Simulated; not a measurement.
# Run report: FeP, single-point calculation (part 1 of 2)

- system: FeP (Pnma, 16 atoms in the cell)
- method: DFT PBE, scalar-relativistic, plane waves, PAW, spin-polarised

The structure derives from an entry of the Crystallography Open Database. Figures and captions count atoms from 1; the log counts them from 0 in places.

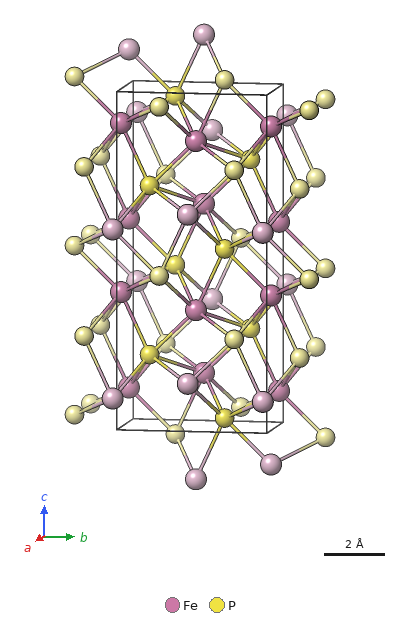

Fig. 1: The structure as given in the input (ball-and-stick view of the cell of the calculation, seen slightly off an axis; neighbours outside the cell are drawn fainter).

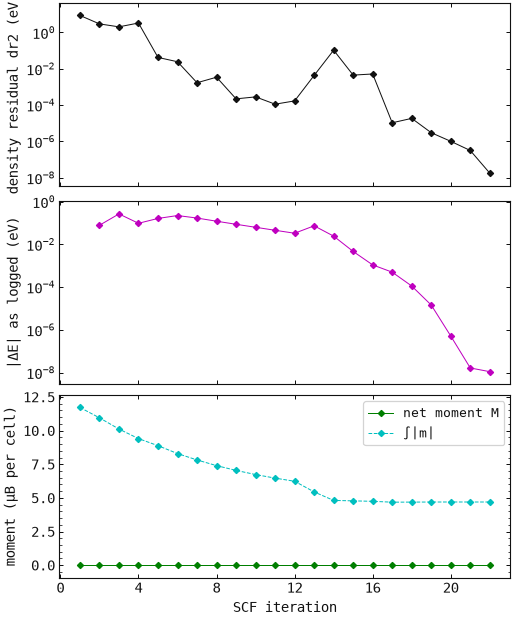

Fig. 2: Convergence of the self-consistent field: density residual dr2, size of the energy change and magnetic moment against the SCF iteration. The residual falls unevenly and jumps up by a factor of two or more 3 times on the way down. The net moment stays at 0.0 μB per cell.

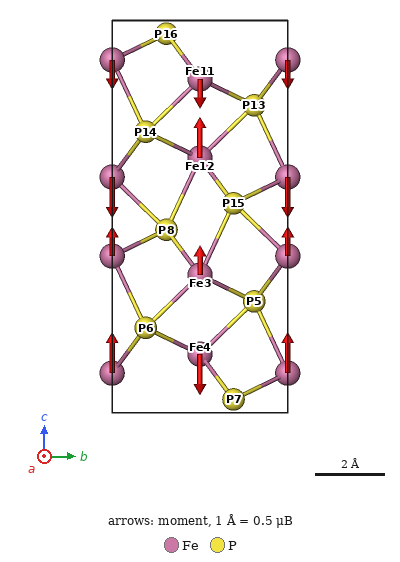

Fig. 3: Magnetic moments of the sites as red arrows (ball-and-stick view of the cell of the calculation, along the a axis; atoms are numbered from 1 in the order of the input); small moments hardly show. The run is collinear, so the axis drawn is arbitrary. Site moments: Fe1 (0.61 μB); Fe4, Fe9 (−0.61 μB); Fe12 (0.61 μB); Fe10 (−0.44 μB); Fe2 (0.44 μB); Fe11 (−0.44 μB); Fe3 (0.44 μB). They are counted near the atoms and needn't add up to the moment of the cell.

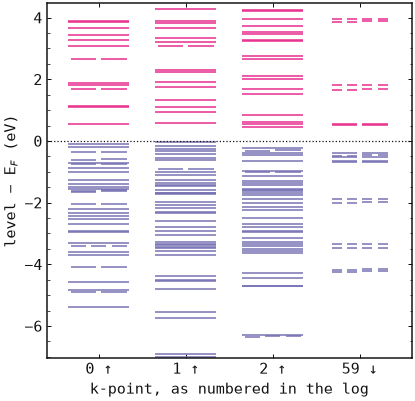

Fig. 4: Kohn–Sham levels near the Fermi level (dotted) at the few k-points that the log prints; levels within 0.02 eV of each other stand side by side. The system is metallic on the full mesh.

The input and output of the run follow.

## Input file
```yaml
crystal:
  lattice:
    - [0.0, -3.0515276299, 0.0]
    - [5.1540689253, 0.0, 0.0]
    - [0.0, 0.0, 11.5110130745]
  atoms:
    - { symbol: Fe, position: [-0.75, 0.9996910401, 0.1007674624], spin: 2.5 }
    - { symbol: Fe, position: [-0.25, 0.0003089599, 0.3992325376], spin: 2.5 }
    - { symbol: Fe, position: [-0.25, 0.5003089599, 0.3507674624], spin: 2.5 }
    - { symbol: Fe, position: [-0.75, 0.4996910401, 0.1492325376], spin: -2.5 }
    - { symbol: P, position: [-0.75, 0.8091196895, 0.2836850692] }
    - { symbol: P, position: [-0.25, 0.1908803105, 0.2163149308] }
    - { symbol: P, position: [-0.25, 0.6908803105, 0.0336850692] }
    - { symbol: P, position: [-0.75, 0.3091196895, 0.4663149308] }
    - { symbol: Fe, position: [-0.75, 0.9996910401, 0.6007674624], spin: -2.5 }
    - { symbol: Fe, position: [-0.25, 0.0003089599, 0.8992325376], spin: -2.5 }
    - { symbol: Fe, position: [-0.25, 0.5003089599, 0.8507674624], spin: -2.5 }
    - { symbol: Fe, position: [-0.75, 0.4996910401, 0.6492325376], spin: 2.5 }
    - { symbol: P, position: [-0.75, 0.8091196895, 0.7836850692] }
    - { symbol: P, position: [-0.25, 0.1908803105, 0.7163149308] }
    - { symbol: P, position: [-0.25, 0.6908803105, 0.5336850692] }
    - { symbol: P, position: [-0.75, 0.3091196895, 0.9663149308] }
basis:
  ecutwfc: 420
  ecutrho_ratio: 4
kpoints:
  mp_grid: { grid: [8, 6, 4] }
hamiltonian:
  xc: pbe
scf:
  occupations: { method: gaussian, width: 0.05 }
  lower_state_search: "off"
output:
  forces: true
  stress: true
  eigenvalues: true
  populations: true
magnetization:
  spin_polarized: true
```

Run as:
```bash
dft run input.yaml --threads 4 --pin off --max-ram 10240MiB --backend cpu --events-out ev --progress --plain --runs-dir out
```

## The program's output
```
Engine: dft, aarch64-unknown-linux-gnu
Pseudopotentials: kind: paw
Pseudopotential: Fe, paw, valence charge 16, recommended cutoff 420 eV (normal), Fe.paw
Pseudopotential: P, paw, valence charge 5, recommended cutoff 420 eV (normal), P.paw
Functional definition: PBE
  parameter kappa = 0.804
  parameter beta = 0.06672455060314922
  exchange = pbe_x(kappa = kappa, mu = beta*pi^2/3)
  correlation = pbe_c(beta = beta)
Crystal: 16 atoms, lattice volume = 181.043 Å³
Basis set: ecut = 420 eV, 3517 PW (Γ), exchange–correlation on 48×72×160 points (8 copies of the dense FFT grid, shifted against one another)
Bands: 113, of which v1, the nominal top of the filled ones, is band 84 counted from 1 (83 counted from 0)
Symmetry: 4 space group operations
Space group: Pmc21 (ITA 26), of the structure as read, at distance tolerance 5.7e-5 Å
Magnetic group: BNS 26.72 (UNI 170), of the structure as read, at distance tolerance 5.7e-5 Å
k-points: 60 of 192 (time reversal used)
Non-local potential: Fe, projectors of the file, l = 0: 3, l = 1: 2, l = 2: 3, l = 3: 1
Non-local potential: P, projectors of the file, l = 0: 2, l = 1: 2, l = 2: 2
PAW form: soft (Blöchl's): semilocal exchange-correlation on the pseudo side does not see the compensation charge
PAW one-centre angular grid: Fe, 590 points (default); XC on 64 Gauss nodes
PAW one-centre angular grid: P, 110 points (default); XC on 64 Gauss nodes
Initial density: superposition of atomic densities (chi_scale 0.1, normalization cell)
Starting moments: Σ|m| = 20 μB on 8 of 16 sites
Starting magnetic order: antiferromagnet; a translation exchanges its spin sublattices: spin-degenerate at every k-point
Initial wavefunctions: pseudopotential atomic-orbital guess
Functional: x = pbe(κ = 0.804, μ = 0.2195149727645171), c = pbe(β = 0.06672455060314922)
```

Timing: a run of the PBE single point behind this (16 atoms in its input) took 79 s of wall time on 4 threads of Arm Neoverse V2, with a peak memory of 1.6 GiB. The host was shared, and the program was a development build.
